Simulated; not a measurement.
**Geometry relaxation, with input and output: C3H3FZn**

The run: geometry relaxation of C3H3FZn. Method and program: RKS PBE0-D4/def2-TZVP.

The geometry: PBE-D4/def2-SVP start. Figures and captions count atoms from 1; the log counts them from 0 in places.

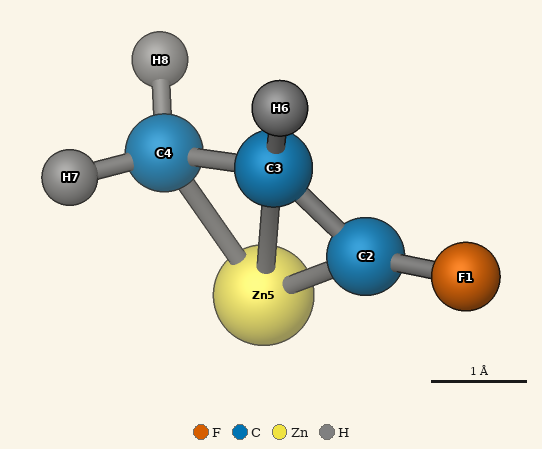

Figure 1. The starting structure (ball-and-stick view, seen at a tilt; atoms are numbered from 1 in the order of the input). Sticks mark near contacts.

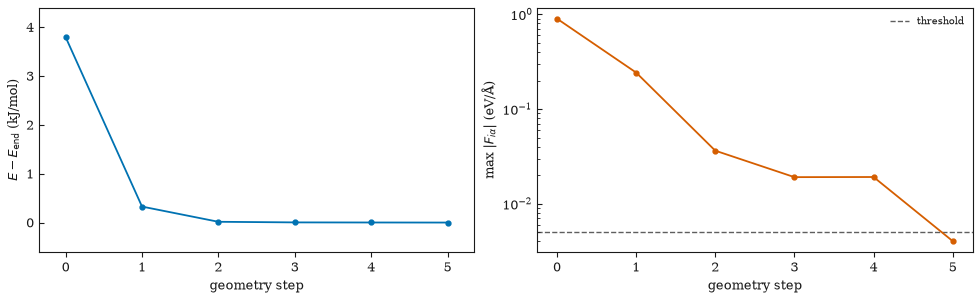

Figure 2. Progress of the relaxation, step by step (the first geometry is step 0 here and step 1 in the log).

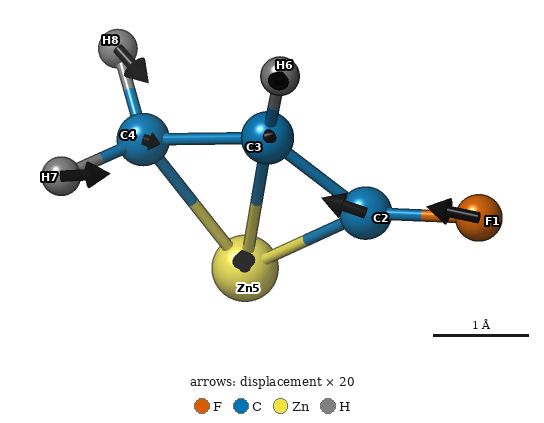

Figure 3. The starting structure with the displacements as black arrows, magnified 20 times (ball-and-stick view, seen at a tilt). The two geometries are laid on each other by the best rigid fit. The atom that moves furthest after the best rigid fit is F1 (0.029 Å). By element the largest moves are F 0.029 Å, H 0.027 Å, C 0.025 Å, Zn 0.015 Å. Among the contacts that change: C2–Zn5 2.004 → 1.979 Å, C2–C3 1.368 → 1.346 Å, C4–Zn5 2.052 → 2.033 Å, C3–H6 1.111 → 1.093 Å. Over 5 geometry steps the energy falls by 3.79 kJ/mol. The largest force component goes from 0.9 to 0.004 eV/Å. (Atoms are counted from 1 in the order of the input.)

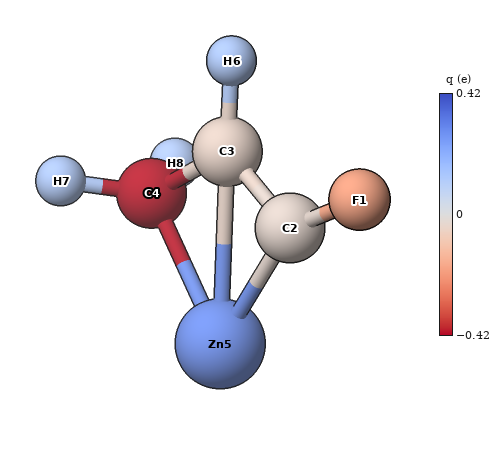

Figure 4. Mulliken charges, as the colour of each atom (ball-and-stick view, seen at a tilt; atoms are numbered from 1 in the order of the input; Mulliken charges depend strongly on the basis). By element: F −0.18, C −0.40 to −0.03, Zn +0.28 and H +0.12 to +0.13 e.

These pictures come from the run below.

The input
```yaml
crystal:
  periodic: [false, false, false]
  atoms:
    - {symbol: F, position_ang: [0.813260, 1.906819, 1.572292]}
    - {symbol: C, position_ang: [0.319086, 1.237897, 0.527928]}
    - {symbol: C, position_ang: [0.214295, -0.124738, 0.474416]}
    - {symbol: C, position_ang: [-0.360161, -0.782836, -0.754110]}
    - {symbol: Zn, position_ang: [-0.482365, 1.189008, -1.307752]}
    - {symbol: H, position_ang: [0.553417, -0.736524, 1.337510]}
    - {symbol: H, position_ang: [0.348968, -1.424067, -1.314910]}
    - {symbol: H, position_ang: [-1.314401, -1.322759, -0.591174]}
basis:
  gaussian: {orbitals: def2-TZVP}
hamiltonian: {xc: pbe0, dispersion: d4}
relax: {f_tol: 0.005, max_steps: 150}
```

Launch command:
```bash
dft run in.yaml --threads 4 --pin off --events-out ev --progress --plain --max-ram 10444MiB
```

What the program printed
```
Functional definition: PBE0
  name "PBE0"
  cite "Adamo & Barone, J. Chem. Phys. 110, 6158 (1999) doi:10.1063/1.478522"
  cite "Perdew, Burke & Ernzerhof, Phys. Rev. Lett. 77, 3865 (1996) doi:10.1103/PhysRevLett.77.3865"
  parent pbe
  parameter a = 0.25
  parameter kappa = 0.804
  parameter beta = 0.06672455060314922
  exchange = (1 - a)*pbe_x(kappa = kappa, mu = beta*pi^2/3) + a*exact_x
  correlation = pbe_c(beta = beta)
1369 factors; their error is unknown
mean field evaluation 1: about -54269.8900 eV, gradient 7.5e1 eV
mean field evaluation 2: about -54217.5605 eV, gradient 1.6e2 eV
mean field evaluation 4: about -54282.3532 eV, gradient 1.1e1 eV
mean field evaluation 8: about -54282.5897 eV, gradient 1.5e-1 eV
mean field evaluation 16: about -54282.6822 eV, gradient 6.5e-4 eV
mean field -54282.68216426 eV, -1994.8517754129 hartree, gradient 4.0e-5 eV, S^2 0.000000; 0 other end points of the search recorded, 0 dependent functions left out
the calculation of the forces begins
reference -54282.68219394 eV, -1994.8517765037 hartree; 30, 30 occupied and 160, 160 virtual orbitals, 1369 factors
relax step   1: F+E_penalty+E_count = -54282.81567205 eV  Δ(F+E_penalty+E_count) = +0.000e0 eV  max|allowed force component| = 9.003e-1 eV/Å  Δτ_max = 0.0000 Å  (33 SCF iters, accepted)
these checks for a lower state are left out or cut short: starts, cluster_reference, orbital_swaps, neighbouring_geometries, increment
1369 factors; their error is unknown
mean field -54282.71764502 eV, -1994.8530793070 hartree, gradient 2.0e-5 eV, S^2 0.000000; 0 other end points of the search recorded, 0 dependent functions left out
the calculation of the forces begins
reference -54282.71767470 eV, -1994.8530803978 hartree; 30, 30 occupied and 160, 160 virtual orbitals, 1369 factors
relax step   2: F+E_penalty+E_count = -54282.85160361 eV  Δ(F+E_penalty+E_count) = -3.593e-2 eV  max|allowed force component| = 2.427e-1 eV/Å  Δτ_max = 0.0252 Å  (35 SCF iters, accepted)
these checks for a lower state are left out or cut short: starts, cluster_reference, orbital_swaps, neighbouring_geometries, increment
1369 factors; their error is unknown
mean field evaluation 32: about -54282.7209 eV, gradient 1.7e-4 eV
mean field -54282.72086995 eV, -1994.8531978208 hartree, gradient 2.0e-5 eV, S^2 0.000000; 0 other end points of the search recorded, 0 dependent functions left out
the calculation of the forces begins
reference -54282.72089960 eV, -1994.8531989107 hartree; 30, 30 occupied and 160, 160 virtual orbitals, 1369 factors
relax step   3: F+E_penalty+E_count = -54282.85483080 eV  Δ(F+E_penalty+E_count) = -3.227e-3 eV  max|allowed force component| = 3.636e-2 eV/Å  Δτ_max = 0.0078 Å  (37 SCF iters, accepted)
these checks for a lower state are left out or cut short: starts, cluster_reference, orbital_swaps, neighbouring_geometries, increment
1369 factors; their error is unknown
mean field -54282.72102030 eV, -1994.8532033461 hartree, gradient 2.0e-5 eV, S^2 0.000000; 0 other end points of the search recorded, 0 dependent functions left out
the calculation of the forces begins
reference -54282.72104996 eV, -1994.8532044361 hartree; 30, 30 occupied and 160, 160 virtual orbitals, 1369 factors
relax step   4: F+E_penalty+E_count = -54282.85496011 eV  Δ(F+E_penalty+E_count) = -1.293e-4 eV  max|allowed force component| = 1.911e-2 eV/Å  Δτ_max = 0.0022 Å  (37 SCF iters, accepted)
these checks for a lower state are left out or cut short: starts, cluster_reference, orbital_swaps, neighbouring_geometries, increment
1369 factors; their error is unknown
mean field -54282.72104323 eV, -1994.8532041889 hartree, gradient 2.0e-5 eV, S^2 0.000000; 0 other end points of the search recorded, 0 dependent functions left out
the calculation of the forces begins
reference -54282.72107290 eV, -1994.8532052791 hartree; 30, 30 occupied and 160, 160 virtual orbitals, 1369 factors
relax step   5: F+E_penalty+E_count = -54282.85497935 eV  Δ(F+E_penalty+E_count) = -1.924e-5 eV  max|allowed force component| = 1.917e-2 eV/Å  Δτ_max = 0.0012 Å  (37 SCF iters, accepted)
these checks for a lower state are left out or cut short: starts, cluster_reference, orbital_swaps, neighbouring_geometries, increment
1369 factors; their error is unknown
mean field -54282.72105927 eV, -1994.8532047785 hartree, gradient 2.0e-5 eV, S^2 0.000000; 0 other end points of the search recorded, 0 dependent functions left out
the calculation of the forces begins
reference -54282.72108894 eV, -1994.8532058686 hartree; 30, 30 occupied and 160, 160 virtual orbitals, 1369 factors
relax step   6: F+E_penalty+E_count = -54282.85499353 eV  Δ(F+E_penalty+E_count) = -1.418e-5 eV  max|allowed force component| = 4.037e-3 eV/Å  Δτ_max = 0.0010 Å  (38 SCF iters, accepted)
1369 factors; their error is unknown
mean field evaluation 64: about -54269.5645 eV, gradient 7.7e1 eV
mean field -54282.72105927 eV, -1994.8532047785 hartree, gradient 2.0e-5 eV, S^2 0.000000; 1 other end points of the search recorded, 0 dependent functions left out
the calculation of the forces begins
reference -54282.72108894 eV, -1994.8532058686 hartree; 30, 30 occupied and 160, 160 virtual orbitals, 1369 factors
Total energy: -54282.85502320 eV, -1994.8581278619 hartree
Atom 0 at     0.804532     1.885892     1.553744 Å, force     0.000329     0.001666    -0.000203 eV/Å
Atom 1 at     0.312601     1.217227     0.515485 Å, force    -0.000031    -0.003580     0.001106 eV/Å
Atom 2 at     0.216505    -0.125344     0.480261 Å, force     0.000166     0.004037     0.000897 eV/Å
Atom 3 at    -0.357475    -0.775239    -0.748629 Å, force     0.001318    -0.000042     0.002031 eV/Å
Atom 4 at    -0.479092     1.178044    -1.298347 Å, force    -0.000632     0.000765    -0.001408 eV/Å
Atom 5 at     0.548722    -0.730291     1.327418 Å, force    -0.000511    -0.001856    -0.001028 eV/Å
Atom 6 at     0.342195    -1.403063    -1.299325 Å, force    -0.000390    -0.000592    -0.000724 eV/Å
Atom 7 at    -1.295889    -1.304425    -0.586409 Å, force    -0.000249    -0.000399    -0.000671 eV/Å
Dipole moment:    -0.221077     0.026501    -0.511698 e Å
```

Trajectory as extended XYZ (Å, eV, eV/Å), 6 frames, from step=1 to step=6
```
8
Properties=species:S:1:pos:R:3:forces:R:3 step=1 energy=-54282.81567
F     0.8133    1.9068    1.5723   -0.1311  -0.2713  -0.2653
C     0.3191    1.2379    0.5279   -0.1670  -0.9003  -0.2601
C     0.2143   -0.1247    0.4744    0.2779   0.5569   0.5645
C    -0.3602   -0.7828   -0.7541   -0.0515  -0.2534  -0.0799
Zn   -0.4824    1.1890   -1.3078    0.0967  -0.1227   0.2389
H     0.5534   -0.7365    1.3375   -0.1768   0.2912  -0.4461
H     0.3490   -1.4241   -1.3149   -0.3698   0.3771   0.3176
H    -1.3144   -1.3228   -0.5912    0.5216   0.3224  -0.0697
8
Properties=species:S:1:pos:R:3:forces:R:3 step=2 energy=-54282.85160
F     0.8063    1.8874    1.5579   -0.0229  -0.0426  -0.0462
C     0.3137    1.2200    0.5180   -0.0564  -0.2427  -0.0966
C     0.2159   -0.1279    0.4794    0.0908   0.2273   0.1745
C    -0.3571   -0.7755   -0.7479   -0.0436  -0.1373  -0.0767
Zn   -0.4826    1.1829   -1.3071    0.0586  -0.0617   0.1426
H     0.5518   -0.7310    1.3337   -0.0627   0.0788  -0.1539
H     0.3446   -1.4063   -1.3027   -0.1086   0.0971   0.0833
H    -1.3005   -1.3067   -0.5870    0.1448   0.0812  -0.0270
8
Properties=species:S:1:pos:R:3:forces:R:3 step=3 energy=-54282.85483
F     0.8046    1.8839    1.5547    0.0026   0.0058   0.0036
C     0.3127    1.2164    0.5159   -0.0140   0.0050  -0.0321
C     0.2165   -0.1261    0.4800    0.0069   0.0328   0.0139
C    -0.3568   -0.7759   -0.7471   -0.0139   0.0068  -0.0345
Zn   -0.4800    1.1790   -1.3009    0.0146  -0.0183   0.0364
H     0.5497   -0.7274    1.3288    0.0011  -0.0239   0.0057
H     0.3413   -1.4031   -1.2999    0.0111  -0.0047  -0.0008
H    -1.2959   -1.3041   -0.5873   -0.0084  -0.0034   0.0078
8
Properties=species:S:1:pos:R:3:forces:R:3 step=4 energy=-54282.85496
F     0.8047    1.8848    1.5540    0.0007   0.0038   0.0023
C     0.3125    1.2168    0.5156   -0.0034   0.0045  -0.0098
C     0.2162   -0.1256    0.4799    0.0098   0.0106   0.0190
C    -0.3571   -0.7757   -0.7479   -0.0094   0.0011  -0.0191
Zn   -0.4794    1.1783   -1.2989    0.0025  -0.0049   0.0060
H     0.5492   -0.7286    1.3281   -0.0017  -0.0108  -0.0019
H     0.3419   -1.4031   -1.2997    0.0041  -0.0021   0.0004
H    -1.2960   -1.3043   -0.5870   -0.0026  -0.0022   0.0032
8
Properties=species:S:1:pos:R:3:forces:R:3 step=5 energy=-54282.85498
F     0.8046    1.8857    1.5538    0.0016   0.0061   0.0024
C     0.3126    1.2172    0.5155   -0.0016  -0.0064  -0.0023
C     0.2167   -0.1254    0.4807   -0.0077  -0.0012  -0.0176
C    -0.3576   -0.7754   -0.7490    0.0088   0.0079   0.0192
Zn   -0.4792    1.1777   -1.2985    0.0013   0.0021   0.0025
H     0.5491   -0.7298    1.3282   -0.0018  -0.0042  -0.0036
H     0.3421   -1.4029   -1.2998   -0.0004  -0.0021  -0.0002
H    -1.2961   -1.3043   -0.5868   -0.0001  -0.0022  -0.0004
8
Properties=species:S:1:pos:R:3:forces:R:3 step=6 energy=-54282.85499
F     0.8045    1.8859    1.5537    0.0003   0.0017  -0.0002
C     0.3126    1.2172    0.5155    0.0000  -0.0036   0.0011
C     0.2165   -0.1253    0.4803    0.0002   0.0040   0.0009
C    -0.3575   -0.7752   -0.7486    0.0013   0.0000   0.0020
Zn   -0.4791    1.1780   -1.2983   -0.0006   0.0008  -0.0014
H     0.5487   -0.7303    1.3274   -0.0005  -0.0019  -0.0010
H     0.3422   -1.4031   -1.2993   -0.0004  -0.0006  -0.0007
H    -1.2959   -1.3044   -0.5864   -0.0002  -0.0004  -0.0007
```

Key numbers

```csv
quantity,value
outcome,converged
total energy,−54282.8550 eV
mean-field energy,−54282.7211 eV
dispersion energy,−0.1339 eV
SCF solution under orbital rotations,stable
largest force (length of the vector) at the end,0.004 eV/Å
dipole moment,2.68 D
hardware,"4 threads of Intel Xeon, 15 GiB of memory available, shared host"
wall time,12 s (CPU time 43 s)
peak memory,0.53 GiB
```
